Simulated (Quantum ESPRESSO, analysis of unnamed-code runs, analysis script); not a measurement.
# How much does a low cutoff cost Cd_Al in AlN (P6_3mc)? (Quantum ESPRESSO)

Aim: the levels and formation energies of Cd_Al in AlN (P6_3mc), first at a low plane-wave cutoff, which gives cheap structures, then at a higher one. The model is a cell of 72 host atoms with 1 Al taken out and 1 Cd put in.

Calculated with Quantum ESPRESSO 7.5; two cutoffs on one cell.

## Step 1: The structure

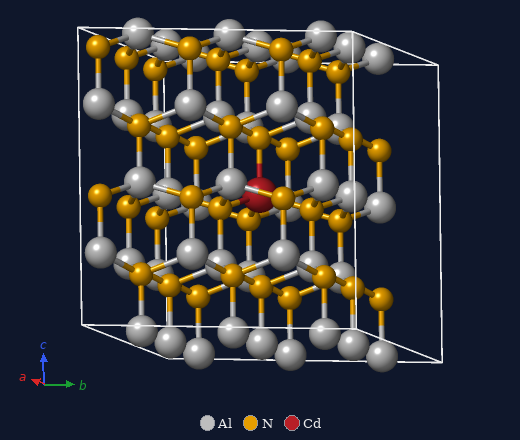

The cell as given, slightly off an axis (aluminium light grey, nitrogen orange, cadmium red). Some periodic images of atoms are drawn too.

The cell holds 72 atoms: 35 Al, 36 N and 1 Cd. Cell: a = 9.345 Å, b = 9.345 Å, c = 9.978 Å, α = 90.0°, β = 90.0°, γ = 120.0°. It derives from AlN (space group P6_3mc). Nearest the centre at fractional (0.444, 0.556, 0.500): Cd34 at 0.00 Å, N11 at 1.89 Å, N43 at 1.89 Å, N35 at 1.89 Å, N40 at 1.90 Å, Al9 at 3.08 Å, Al13 at 3.08 Å, Al45 at 3.08 Å.

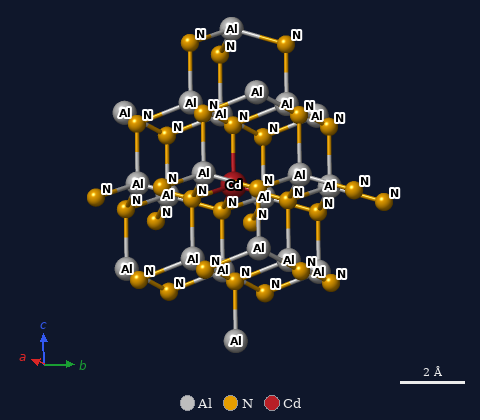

The atoms within 5 Å of the centre.

Coordinates:

```
CELL_PARAMETERS angstrom
9.34497 0.00000 0.00000
-4.67248 8.09298 0.00000
0.00000 0.00000 9.97783
ATOMIC_POSITIONS crystal
Al 0.22222 0.11111 0.24956
Al 0.11111 0.22222 0.49956
N 0.22222 0.11111 0.44044
N 0.11111 0.22222 0.19044
Al 0.22222 0.11111 0.74956
Al 0.11111 0.22222 0.99956
N 0.22222 0.11111 0.94044
N 0.11111 0.22222 0.69044
Al 0.22222 0.44444 0.24956
Al 0.11111 0.55556 0.49956
N 0.22222 0.44444 0.44044
N 0.11111 0.55556 0.19044
Al 0.22222 0.44444 0.74956
Al 0.11111 0.55556 0.99956
N 0.22222 0.44444 0.94044
N 0.11111 0.55556 0.69044
Al 0.22222 0.77778 0.24956
Al 0.11111 0.88889 0.49956
N 0.22222 0.77778 0.44044
N 0.11111 0.88889 0.19044
Al 0.22222 0.77778 0.74956
Al 0.11111 0.88889 0.99956
N 0.22222 0.77778 0.94044
N 0.11111 0.88889 0.69044
Al 0.55556 0.11111 0.24956
Al 0.44444 0.22222 0.49956
N 0.55556 0.11111 0.44044
N 0.44444 0.22222 0.19044
Al 0.55556 0.11111 0.74956
Al 0.44444 0.22222 0.99956
N 0.55556 0.11111 0.94044
N 0.44444 0.22222 0.69044
Al 0.55556 0.44444 0.24956
Cd 0.44444 0.55556 0.49956
N 0.55556 0.44444 0.44044
N 0.44444 0.55556 0.19044
Al 0.55556 0.44444 0.74956
Al 0.44444 0.55556 0.99956
N 0.55556 0.44444 0.94044
N 0.44444 0.55556 0.69044
Al 0.55556 0.77778 0.24956
Al 0.44444 0.88889 0.49956
N 0.55556 0.77778 0.44044
N 0.44444 0.88889 0.19044
Al 0.55556 0.77778 0.74956
Al 0.44444 0.88889 0.99956
N 0.55556 0.77778 0.94044
N 0.44444 0.88889 0.69044
Al 0.88889 0.11111 0.24956
Al 0.77778 0.22222 0.49956
N 0.88889 0.11111 0.44044
N 0.77778 0.22222 0.19044
Al 0.88889 0.11111 0.74956
Al 0.77778 0.22222 0.99956
N 0.88889 0.11111 0.94044
N 0.77778 0.22222 0.69044
Al 0.88889 0.44444 0.24956
Al 0.77778 0.55556 0.49956
N 0.88889 0.44444 0.44044
N 0.77778 0.55556 0.19044
Al 0.88889 0.44444 0.74956
Al 0.77778 0.55556 0.99956
N 0.88889 0.44444 0.94044
N 0.77778 0.55556 0.69044
Al 0.88889 0.77778 0.24956
Al 0.77778 0.88889 0.49956
N 0.88889 0.77778 0.44044
N 0.77778 0.88889 0.19044
Al 0.88889 0.77778 0.74956
Al 0.77778 0.88889 0.99956
N 0.88889 0.77778 0.94044
N 0.77778 0.88889 0.69044
```

Known beforehand: the electronic dielectric constant, (4.51, 4.51, 4.73) along x, y and z, and the static one, (8.19, 8.19, 9.69) along x, y and z, from a response run on this crystal (DFPT, PBEsol, ph.x of Quantum ESPRESSO) at that run's own cell.

The cell's shortest repeat is 9.3 Å.

## Step 2: The charge states at 27 Ry

Each charge needs its own total energy at its own relaxed structure. The first state starts from small random displacements of the atoms near the defect, and the others from the structure of a charge already relaxed. A uniform background keeps charged cells neutral.

Method: Quantum ESPRESSO plane-wave DFT, PBEsol, GBRV 1.5 PBEsol potentials. One state in full; the table below says how the others differ.

Input file pw.in:

```
&CONTROL
  calculation = 'relax'
  prefix = 'pwscf'
  outdir = './tmp'
  pseudo_dir = './pseudo'
  tprnfor = .true.
  disk_io = 'low'
  nstep = 70
  forc_conv_thr = 0.0019
  etot_conv_thr = 0.0001
/
&SYSTEM
  ibrav = 0
  nat = 72
  ntyp = 3
  ecutwfc = 27
  ecutrho = 216
  nbnd = 153
  occupations = 'fixed'
  tot_charge = -1
  nosym = .true.
/
&ELECTRONS
  conv_thr = 7d-08
  electron_maxstep = 100
  mixing_beta = 0.5
/
&IONS
  ion_dynamics = 'bfgs'
/
ATOMIC_SPECIES
Al    26.9815 al_pbesol_v1.uspp.F.UPF
N     14.0070 n_pbesol_v1.2.uspp.F.UPF
Cd   112.4140 cd_pbesol_v1.uspp.F.UPF
CELL_PARAMETERS angstrom
   9.3449669904   -0.0000000009    0.0000000000
  -4.6724836455    8.0929788936    0.0000000000
   0.0000000000    0.0000000000    9.9778323648
ATOMIC_POSITIONS crystal
Al     0.2222222233    0.1111111100    0.2495607640
Al     0.1050041732    0.2198593491    0.4999577211
[... 6 atom lines left out ...]
Al     0.2282482524    0.4465136060    0.2488972215
[... 1 atom line left out ...]
N      0.2256514518    0.4505854307    0.4408735914
[... 21 atom lines left out ...]
Al     0.5526856233    0.4474286649    0.2511614421
Cd     0.4389336655    0.5548674378    0.4983844570
N      0.5585663846    0.4460822926    0.4360652086
N      0.4505633713    0.5578807708    0.1905202725
Al     0.5598390620    0.4427336418    0.7497061007
[... 2 atom lines left out ...]
N      0.4394888144    0.5498924868    0.6906743572
Al     0.5568890596    0.7836686177    0.2495113546
Al     0.4437292802    0.8839699957    0.4970064084
N      0.5511413482    0.7787640816    0.4386097328
[... 22 atom lines left out ...]
Al     0.7785375640    0.8842521614    0.5011905385
[... 5 atom lines left out ...]
N      0.7777777767    0.8888888900    0.6904392361
K_POINTS crystal
1
0.25 0.25 0.25 1.0
```

Input file pp_potential.in:

```
&INPUTPP
  prefix = 'pwscf'
  outdir = './tmp'
  filplot = 'potential.dat'
  plot_num = 11
/
&PLOT
  nfile = 1
  filepp(1) = 'potential.dat'
  iflag = 3
  output_format = 6
  fileout = 'potential.cube'
/
```

Started as:

```
OMP_NUM_THREADS=1 mpirun -n 4 pw.x -in pw.in > pw.out
OMP_NUM_THREADS=1 mpirun -n 4 pp.x -in pp_potential.in > pp_potential.out
```

What it wrote:

```text
[shortened: banners, details of potentials and solvers, and blank lines are left out]
     one sub-group per band group will be used
     scalapack distributed-memory algorithm (size of sub-group:  2*  2 procs)
     bravais-lattice index     =            0
     lattice parameter (alat)  =      17.6594  a.u.
     unit-cell volume          =    5092.3587 (a.u.)^3
     number of atoms/cell      =           72
     number of atomic types    =            3
     number of electrons       =       298.00
     number of Kohn-Sham states=          153
     kinetic-energy cutoff     =      27.0000  Ry
     charge density cutoff     =     216.0000  Ry
     scf convergence threshold =      7.0E-08
     mixing beta               =       0.5000
     number of iterations used =            8  plain     mixing
     energy convergence thresh.=      1.0E-04
     force convergence thresh. =      1.9E-03
     Exchange-correlation= SLA  PW   PSX  PSC
                           (   1   4  10   8   0   0   0)
[...]
total energy              =   -1077.20539232 Ry
     estimated scf accuracy    <          1.7E-09 Ry
     iteration #  7     ecut=    27.00 Ry     beta= 0.50
[...]
k = 0.2500 0.4330 0.2341 ( 12071 PWs)   bands (ev):
    -7.7914  -7.4885  -7.4242  -7.3164  -7.0569  -6.9414  -6.6184  -6.6095
[...]
highest occupied, lowest unoccupied level (ev):     7.5407   12.2346
!    total energy              =   -1077.20539232 Ry
     estimated scf accuracy    <          1.9E-10 Ry
[...]
convergence has been achieved in   7 iterations
     Forces acting on atoms (cartesian axes, Ry/au):
     atom    1 type  1   force =     0.00006882   -0.00001597    0.00015937
[...]
Total force =     0.004206     Total SCF correction =     0.000042
[...]
bfgs converged in  11 scf cycles and  10 bfgs steps
[...]
End of BFGS Geometry Optimization
     Final energy             =   -1077.2053923214 Ry
[...]
ATOMIC_POSITIONS (crystal)
Al               0.2224489514        0.1114760446        0.2498247028
[...]
JOB DONE.
```

It took 5.6 min on 4 MPI ranks of Arm Neoverse V1, shared host; peak memory 1.3 GiB; 22 min of CPU time.

The runs, on 4 MPI ranks of Arm Neoverse V1, shared host:

| charge | moment held (μB) | k-points | occupations | outcome | force calls | largest force component (eV/Å) | time |
| --- | --- | --- | --- | --- | --- | --- | --- |
| −1 | no spin | one point at (¼, ¼, ¼) | fixed | converged | 11 | 0.030 | 5.6 min |
| 0 | 1 | one point at (¼, ¼, ¼) | fixed | not converged | - | - | 7.8 min |
| 0 | 1 | one point at (¼, ¼, ¼) | 0.01 eV wide | converged | 8 | 0.036 | 11 min |

## Step 3: The charge states at 40 Ry

Each charge needs its own total energy at its own relaxed structure. These runs start from structures relaxed at a lower cutoff in the same cell. A uniform background keeps charged cells neutral.

Method: Quantum ESPRESSO plane-wave DFT, PBEsol, GBRV 1.5 PBEsol potentials. One state in full; the table below says how the others differ.

Input file pw.in:

```
&CONTROL
  calculation = 'relax'
  prefix = 'pwscf'
  outdir = './tmp'
  pseudo_dir = './pseudo'
  tprnfor = .true.
  disk_io = 'low'
  nstep = 70
  forc_conv_thr = 0.00097
  etot_conv_thr = 0.0001
/
&SYSTEM
  ibrav = 0
  nat = 72
  ntyp = 3
  ecutwfc = 40
  ecutrho = 324
  nbnd = 153
  occupations = 'fixed'
  tot_charge = -1
  nosym = .true.
/
&ELECTRONS
  conv_thr = 7d-08
  electron_maxstep = 100
  mixing_beta = 0.5
/
&IONS
  ion_dynamics = 'bfgs'
/
ATOMIC_SPECIES
Al    26.9815 al_pbesol_v1.uspp.F.UPF
N     14.0070 n_pbesol_v1.2.uspp.F.UPF
Cd   112.4140 cd_pbesol_v1.uspp.F.UPF
CELL_PARAMETERS angstrom
   9.3449669907   -0.0000000009    0.0000000000
  -4.6724836458    8.0929788935    0.0000000000
   0.0000000000    0.0000000000    9.9778323650
ATOMIC_POSITIONS crystal
Al     0.2224489514    0.1114760446    0.2498247028
Al     0.1090835813    0.2214035193    0.4991768318
[... 6 atom lines left out ...]
Al     0.2199125148    0.4433860808    0.2463391132
[... 1 atom line left out ...]
N      0.1936796744    0.4299209548    0.4306469911
[... 14 atom lines left out ...]
Al     0.4457055587    0.2221317333    0.4989460153
[... 6 atom lines left out ...]
Al     0.5569025014    0.4435912527    0.2463544853
Cd     0.4435686102    0.5563475239    0.5027257835
N      0.5685679116    0.4315164235    0.4307546110
N      0.4447075160    0.5555602877    0.1881418841
[... 3 atom lines left out ...]
N      0.4443550641    0.5551242536    0.7203702884
Al     0.5569021178    0.7802321672    0.2463117230
[... 1 atom line left out ...]
N      0.5698595811    0.8060876055    0.4306202284
[... 1 atom line left out ...]
Al     0.5562279671    0.7792757244    0.7543961763
[... 12 atom lines left out ...]
Al     0.7779182910    0.5543003645    0.4990242611
[... 13 atom lines left out ...]
N      0.7774893405    0.8884177475    0.6908794565
K_POINTS crystal
1
0.25 0.25 0.25 1.0
```

pp_potential.in is that of step 2.

What it wrote:

```text
[shortened: banners, details of potentials and solvers, and blank lines are left out]
[banner, memory and clock lines left out]
     one sub-group per band group will be used
     bravais-lattice index     =            0
     lattice parameter (alat)  =      17.6594  a.u.
     unit-cell volume          =    5092.3587 (a.u.)^3
     number of atoms/cell      =           72
     number of atomic types    =            3
     number of electrons       =       298.00
     number of Kohn-Sham states=          153
     kinetic-energy cutoff     =      40.0000  Ry
     charge density cutoff     =     324.0000  Ry
     scf convergence threshold =      7.0E-08
     mixing beta               =       0.5000
     number of iterations used =            8  plain     mixing
     energy convergence thresh.=      1.0E-04
     force convergence thresh. =      9.7E-04
     Exchange-correlation= SLA  PW   PSX  PSC
                           (   1   4  10   8   0   0   0)
     nstep                     =           70
[...]
energy             new  =   -1077.8699477938 Ry
     new trust radius        =       0.0015175493 bohr
[...]
ATOMIC_POSITIONS (crystal)
Al               0.2224523520        0.1114757446        0.2498324236
[...]
Self-consistent Calculation
[...]
k = 0.2500 0.4330 0.2341 ( 21770 PWs)   bands (ev):
    -7.7641  -7.4599  -7.3971  -7.2878  -7.0273  -6.9128  -6.5864  -6.5784
[...]
highest occupied, lowest unoccupied level (ev):     7.5337   12.2361
!    total energy              =   -1077.86999251 Ry
[...]
convergence has been achieved in   6 iterations
     Forces acting on atoms (cartesian axes, Ry/au):
     atom    1 type  1   force =    -0.00000942   -0.00027916   -0.00002042
[...]
Total force =     0.001834     Total SCF correction =     0.000043
[...]
bfgs converged in   4 scf cycles and   3 bfgs steps
[...]
End of BFGS Geometry Optimization
     Final energy             =   -1077.8699925128 Ry
[...]
ATOMIC_POSITIONS (crystal)
Al               0.2224439672        0.1114467701        0.2498509874
```

Run time: 3.3 min. Hardware: 4 MPI ranks; peak memory 2.1 GiB; 13 min of CPU time.

The runs, on 4 MPI ranks of Arm Neoverse V1, shared host:

| charge | moment held (μB) | k-points | occupations | outcome | force calls | largest force component (eV/Å) | time |
| --- | --- | --- | --- | --- | --- | --- | --- |
| −1 | no spin | one point at (¼, ¼, ¼) | fixed | converged | 4 | 0.023 | 3.3 min |
| 0 | 1 | one point at (¼, ¼, ¼) | 0.01 eV wide | converged | 5 | 0.021 | 12 min |

## Step 4: Corrections

A charged cell interacts with its periodic copies and the background. The energy of a point charge, screened by the host's static dielectric constant, removes the leading part. The potential at far atoms (Gaussian weight of 0.7 Å), less the host's and less the model's, gives a shift, which enters times the charge. Each cutoff has its own host run, band edges and elemental references.

The cutoff of 27 Ry, by state, in eV:

| charge | moment (μB) | energy over the host, electrons at the valence top | point-charge term | shift at far sites | its spread | correction |
| --- | --- | --- | --- | --- | --- | --- |
| −1 | 0 | -1460.27 | 0.261 | 0.167 | 0.037 | 0.094 |
| 0 | 1 | -1460.71 | 0.000 | 0.122 | 0.037 | 0.000 |

The cutoff of 40 Ry, by state, in eV:

| charge | moment (μB) | energy over the host, electrons at the valence top | point-charge term | shift at far sites | its spread | correction |
| --- | --- | --- | --- | --- | --- | --- |
| −1 | 0 | -1460.31 | 0.261 | 0.168 | 0.037 | 0.093 |
| 0 | 1 | -1460.76 | 0.000 | 0.124 | 0.038 | 0.000 |

## Step 5: Side by side

Gap and levels in eV, each from its own valence top; in brackets without the correction:

| cutoff | gap | (0/−1) |
| --- | --- | --- |
| 27 Ry | 4.038 | 0.536 (0.442) |
| 40 Ry | 4.075 | 0.543 (0.450) |

Formation energies in eV, Fermi level at the valence top, the exchanged atoms taken from or given to their elements:

| charge | 27 Ry | 40 Ry | difference |
| --- | --- | --- | --- |
| 0 | 6.194 | 6.218 | 0.024 |
| −1 | 6.731 | 6.761 | 0.030 |

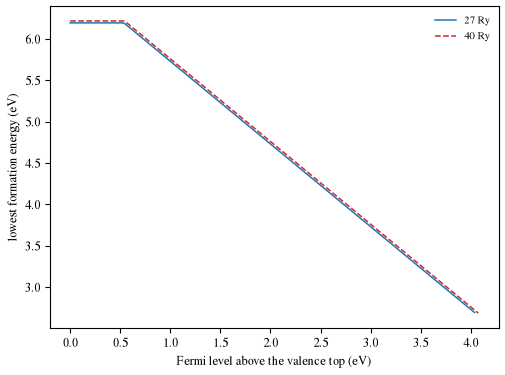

Lowest formation energy against the Fermi level, by cutoff.

## Step 6: Results

```
difference in the gap                    : 0.037 eV
largest difference in a level            : 0.007 eV
largest difference in a formation energy : 0.030 eV
```

The corrected levels differ by at most 0.007 eV, the gaps by 0.037 eV and the formation energies by 0.030 eV. The cutoff of 27 Ry gives (0/−1) at 0.54 eV above the valence top, in a gap of 4.04 eV (charges −1 to 0 were run). The cutoff of 40 Ry gives (0/−1) at 0.54 eV above the valence top, in a gap of 4.08 eV (charges −1 to 0 were run). From the first structures the second relaxations gained at most 0.002 eV. The remarks that follow take the numbers of the cutoff of 40 Ry. At this k-point the host supercell misses the unit cell's energy on a dense mesh by 0.016 eV an atom, so the levels may move on a mesh. Under N-rich conditions the lowest formation energy of the charges run is negative for Fermi levels from 3.78 to 4.08 eV. The foreign element is taken from its own standard phase; compounds that it forms with the host's elements would lower its chemical potential, for oxides and fluorides by several eV, and raise these energies as much. Where the chemical potentials rest on the N2 molecule, as in the limit rich in that element, it is taken at 0 K, with no correction of the binding and no zero-point energy. Core time for the states listed: 1.6 h with the cutoff of 27 Ry, the first from displaced ideal sites and the others chained to it, 62 min with the cutoff of 40 Ry from relaxed ones, on shared hosts. Two cutoffs alone don't show that the higher one is converged. Keep in mind: one k-point off the zone centre stands for the whole zone; PBEsol makes the gap too small and tends to spread out bound carriers; spin–orbit coupling, which can matter with heavy atoms, is left out.

[Logs are printed without paths, hosts, clocks, repeated set-up lines and the standing remarks that a program may print on its own settings, such as how far it seeks lower states.]

[Hosts, paths, dates, database ids (printed as entryN), source tags and the programs' standing remarks are cut or masked in the printed files.]

[Where a table of states has a column of steps, it counts the stored structures, which are thinned; the runs took as many ionic steps or more.]

[For some hosts the program warned that the k-mesh of the response run may be too coarse for force constants and the static dielectric constant; such warnings are not shown here.]
